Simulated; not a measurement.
# Heat capacity of NaF from its phonons

Villiaumite (NaF, space group Fm3̄m, No. 225), a = 4.502 Å. The phonons behind the curve were computed with LDA by finite displacements in a 4 × 4 × 4 supercell, at the computed lattice constants.

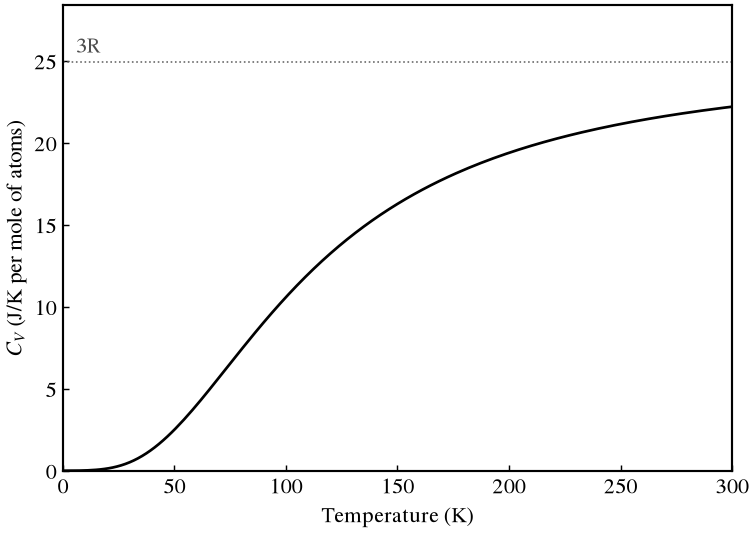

At 300 K the heat capacity is 22.2 J/K per mole of atoms, 89 % of the classical 3R = 24.9. It passes half of the classical value at 114 K. The highest phonon frequency is 428 cm⁻¹, which corresponds to 615 K: far below that temperature the stiffest modes are hardly excited. The calculation is harmonic and at constant volume, so a measured heat capacity at constant pressure lies somewhat higher at high temperature.

Measured cost: 3.4 min on 1 × NVIDIA GB200 with 18 threads of Arm Neoverse V2, shared host (finite-displacement phonons and thermal conductivity, LDA, NaF, 2 atoms in the unit cell, k-mesh 8×8×8, cutoff 420 eV, supercell 4×4×4, third-order supercell 4×4×4, dense mesh 23×23×23).
